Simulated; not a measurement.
# Magnetic state of EuSi2 from several starts, part 2 of 2

Does EuSi2 prefer parallel or opposed moments?

Plane-wave spin-polarised DFT; first run at LDA with U = 6 eV on Eu f; each input names its own settings.

So far, largest site moment (μB): step 2 (start 1: ferro +) 6.87; step 3 (order 2, typed as antiferro q=(0,1/2,1/2) +−) 6.88.

## (4) Start 3: antiferro q=(0,1/2,0) +−

Level of this step: LDA with U = 6 eV on Eu f; plane-wave spin-polarised DFT, collinear, default PAW files, self-consistent single point.

A self-consistent run from these starting moments shows which magnetic state they lead to.

This order needs a doubled cell of 6 atoms.

This run holds the same structure in another cell (c 6.042 → 4.482 Å, α 47.9 → 90.0°, β 109.6 → 90.0°).

The input, input.yaml:

```yaml
crystal:
  lattice:
    - [4.052, 0.0, 0.0]
    - [-4.052, 7.0182698722, 0.0]
    - [0.0, 0.0, 4.482]
  atoms:
    - { symbol: Eu, position: [0.0, 0.0, 0.0], spin: 7.0 }
    - { symbol: Eu, position: [0.0, 0.5, 0.0], spin: -7.0 }
    - { symbol: Si, position: [0.3333333333, 0.3333333334, 0.5] }
    - { symbol: Si, position: [0.3333333333, 0.8333333333, 0.5] }
    - { symbol: Si, position: [0.6666666667, 0.1666666666, 0.5] }
    - { symbol: Si, position: [0.6666666667, 0.6666666666, 0.5] }
magnetization:
  spin_polarized: true
kpoints:
  mp_grid: { grid: [10, 5, 8] }
hamiltonian:
  xc: lda
  hubbard: { sites: [{ species: Eu, l: f, u_eff: 6.0 }] }
scf:
  occupations: { method: fermi_dirac, width: 0.15 }
  lower_state_search: "off"
checkpoint:
  write: ground.run
  compress: false
  write_wavefunctions: false
  write_every: 100000
```

Started as:

```sh
> dft run input.yaml --threads 2 --pin off --max-ram 5120MiB --backend cpu --events-out ev --progress --plain --runs-dir out
```

Numbers of over 12 decimals in the logs are rounded to 6 here.

The log of the run:

```text
[...]
Crystal: 6 atoms, lattice volume = 127.459 Å³
Basis set: ecut = 420 eV, 2525 PW (Γ)
Bands: 39, of which v1, the nominal top of the filled ones, is band 25 counted from 1 (24 counted from 0)
Symmetry: 8 space group operations
[...]
k-points: 90 of 400
[...]
Starting moments: Σ|m| = 14 μB on 2 of 6 sites
[...]
k-point 1 ↑: bands = [... 21 lower, 8.4483, 8.4859, 8.8349, 10.0533, 10.3589, 10.4963, 11.7090, 11.7092, ... 11 higher]
  k-point 2 ↑: bands = [... 21 lower, 8.4395, 8.5737, 8.9525, 9.8242, 10.1271, 11.0810, 11.0824, 11.5417, ... 11 higher]
  k-point 89 ↓: bands = [... 21 lower, 8.4344, 8.4365, 8.9062, 9.0314, 11.9716, 12.1775, 13.2299, 13.5569, ... 11 higher]
Occupation matrices written to <dir>
[key lines of the parts left out:]
SCF converged after 18 iterations (15 of them on 39 bands)
Magnetization: -0.0000 μB (25.0000 up, 25.0000 down)
Free energy (F): -19568.435978 eV
Fermi energy:    10.420360 eV
```

Wall time 69 s (2 threads of Arm Neoverse V2, shared host); peak memory 1 GiB; 2.3 min of CPU time.

Site moment by atom:

```
atom  site moment (μB)
 Eu1              6.88
 Eu2             -6.88
 Si3              0.01
 Si4             -0.01
 Si5             -0.01
 Si6              0.01
```

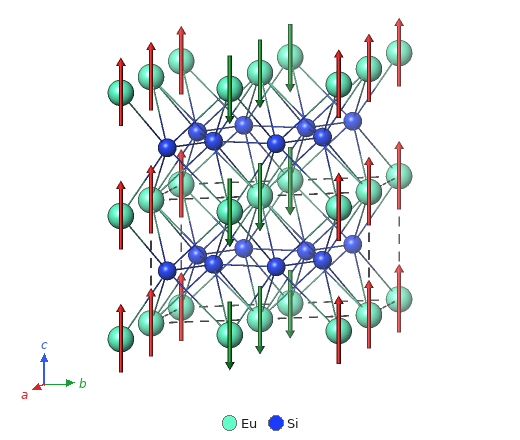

Site moment as arrows, the longest 6.88 μB. Up and down stand for the sign. Arrows give size and sign along the axis of quantisation, drawn up and down the page. The two directions have two colours. 2×1×2 cells are drawn. Some periodic images of atoms are drawn too.

The run ends antiferromagnetic, with moments up to 6.88 μB, 1.56 meV an atom below the first run in free energy.

## (5) Start 4: antiferro q=(0,0,1/2) +−

A self-consistent run from these starting moments shows which magnetic state they lead to.

This order needs a doubled cell of 6 atoms.

This run holds the same structure in another cell (b 8.104 → 4.052 Å, c 4.482 → 8.964 Å).

input.yaml, the sections that differ from step 4:

```yaml
crystal:
  lattice:
    - [4.052, 0.0, 0.0]
    - [-2.026, 3.5091349361, 0.0]
    - [0.0, 0.0, 8.964]
  atoms:
    - { symbol: Eu, position: [0.0, 0.0, 0.0], spin: 7.0 }
    - { symbol: Eu, position: [0.0, 0.0, 0.5], spin: -7.0 }
    - { symbol: Si, position: [0.3333333333, 0.6666666667, 0.25] }
    - { symbol: Si, position: [0.3333333333, 0.6666666667, 0.75] }
    - { symbol: Si, position: [0.6666666667, 0.3333333333, 0.25] }
    - { symbol: Si, position: [0.6666666667, 0.3333333333, 0.75] }
kpoints:
  mp_grid: { grid: [10, 10, 4] }
# magnetization, hamiltonian, scf, checkpoint: as in step 4
```

The log of the run:

```text
[...]
Crystal: 6 atoms, lattice volume = 127.459 Å³
Basis set: ecut = 420 eV, 2489 PW (Γ)
Bands: 39, of which v1, the nominal top of the filled ones, is band 25 counted from 1 (24 counted from 0)
Symmetry: 24 space group operations
[...]
k-points: 42 of 400
[...]
Starting moments: Σ|m| = 14 μB on 2 of 6 sites
[...]
k-point 1 ↑: bands = [... 21 lower, 8.7201, 8.7201, 10.0050, 10.2421, 10.3552, 10.6241, 10.6241, 11.7368, ... 11 higher]
  k-point 2 ↑: bands = [... 21 lower, 8.6685, 8.6685, 10.0040, 10.2254, 10.9365, 10.9365, 11.2438, 11.2438, ... 11 higher]
  k-point 41 ↓: bands = [... 21 lower, 8.4395, 8.6847, 8.8322, 9.0783, 12.7644, 13.0845, 13.2366, 13.3921, ... 11 higher]
Occupation matrices written to <dir>
[key lines of the parts left out:]
SCF converged after 18 iterations (15 of them on 39 bands)
Magnetization: 0.0000 μB (25.0000 up, 25.0000 down)
Free energy (F): -19568.452520 eV
Fermi energy:    10.399169 eV
```

Run time: 18 s. Hardware: 2 threads; peak memory 0.65 GiB.

The run ends antiferromagnetic, with moments up to 6.89 μB, 4.32 meV an atom below the first run in free energy.

## (6) Ranking

Lowest of the starts tried; no proof of the ground state. Ranking, by row:

```
               typed order        final state  order kept  energy over the lowest (meV an atom)  energy (meV a magnetic atom)  largest moment (μB)  net moment (μB a cell)  atoms
  antiferro q=(0,0,1/2) +-  antiferromagnetic         yes                                     0                             0                6.891                       0      6
  antiferro q=(0,1/2,0) +-  antiferromagnetic         yes                                 2.757                         8.271                6.882                       0      6
antiferro q=(0,1/2,1/2) +-  antiferromagnetic         yes                                 2.995                         8.986                6.882                       0      6
                   ferro +      ferromagnetic         yes                                  4.32                         12.96                6.871                   7.016      3
```

## (7) Against a Heisenberg model

Couplings from a run on the lowest state (constrained moments), the nearest shells, then any above a tenth of the largest J:

```
 pair  distance (Å)  mean J (meV)  range within the shell (meV)
Eu–Eu          4.05         0.359                             0
Eu–Eu          4.48        -0.810                             0
Eu–Eu          6.04        -0.322                             0
Eu–Eu          7.02        0.0371                             0
Eu–Eu          8.10        0.0305                             0
Eu–Eu          8.33        -0.156                             0
Eu–Eu          8.96        0.0174                             0
Eu–Eu          9.26        1.6e-4                             0
```

With E = −Σ J e·e over ordered pairs, summed pair by pair out to 11.38 Å, the orders cost (meV a magnetic atom):

```
               typed order  self-consistent  from the couplings
  antiferro q=(0,0,1/2) +-              0.0                 0.0
  antiferro q=(0,1/2,0) +-              8.3                 9.4
antiferro q=(0,1/2,1/2) +-              9.0                10.0
                   ferro +             13.0                14.7
```

## (8) Results

| Quantity | Value |
| --- | --- |
| lowest state found | antiferromagnetic (typed antiferro q=(0,0,1/2) +−) |
| largest site moment in that state | 6.89 μB |
| net moment a cell in that state | 0 μB |
| next state | antiferromagnetic, 8.27 meV a magnetic atom higher |

In words: Of the runs that finished, the antiferromagnetic state from the start «antiferro q=(0,0,1/2) +−» lies lowest, with moments up to 6.89 μB, 8.3 meV a magnetic atom below the next, another antiferromagnetic state. The moments on Eu change by no more than 1 % between the orders, so they keep their size. The couplings rank the orders as the self-consistent runs do; the largest miss is 1.73 meV, on an order at 13.0 meV.

Caveats: The k meshes of the cells are not all equivalent, which blurs small differences. Only free energies at a smearing of 0.15 eV are compared; with states at the Fermi level the differences shift at zero width. Only 4 distinct end states were reached, which is no proof of the ground state: further patterns and wavevectors are not in the ranking. The cell is a database entry; whether it is the phase that this substance takes at low temperature was not checked, so the results belong to this structure alone. The program's own search for lower states was off in the run that this rests on. The 4f shell is half filled, so it carries no orbital moment to first order.

[Logs and program files are shortened in this print: banners, set-up blocks, solver, clock and traceback lines can be left out without a mark of their own.]

[Logs are printed without paths, hosts, clocks, repeated set-up lines and the standing remarks that a program may print on its own settings, such as how far it seeks lower states.]

[Hosts, paths, dates, database ids (printed as entryN), source tags and the programs' standing remarks are cut or masked in the printed files.]

[Where a cell is said to come from a database of computed structures, the database is the Materials Project.]
